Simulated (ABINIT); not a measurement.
# Electron bands of BeS

BeS in the cubic space group F4̄3m; a = 4.850 Å. The plot shows bands calculated in ABINIT with the PBE functional (a plane-wave cutoff of 1034 eV). Dots are the computed points. Zero is the top of the valence band.

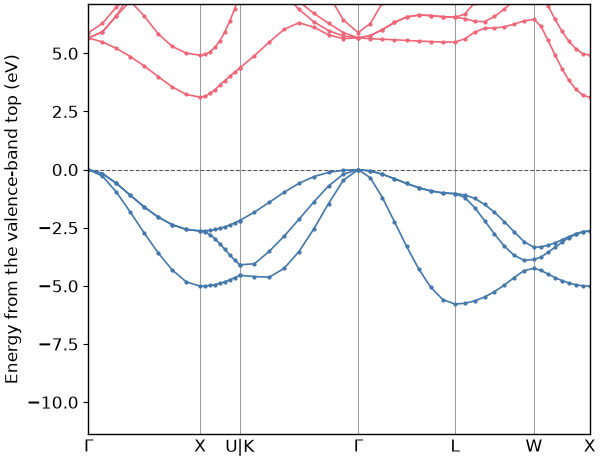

**Where on the path does the valence band peak?** At Γ.

**Where does the lowest empty state lie?** At X.

**Is the gap on this path direct, and how large is it?** Indirect, 3.11 eV; the smallest vertical gap is 5.66 eV.

PBE as a rule gives too small a gap, so the measured one is probably larger.

Measured cost of this study's runs, whether or not they are used above (ABINIT, PBE, BeS, 2 atoms, cutoff 38 Ha), all on 1 thread of Arm Neoverse N1, shared host:

| run | k-mesh | wall time |
| --- | --- | --- |
| SCF | 8×8×8 | 25 s |
| bands | – | 23 s |

Each time is that of one step. Some steps read the files of earlier runs, which need not all be listed here.
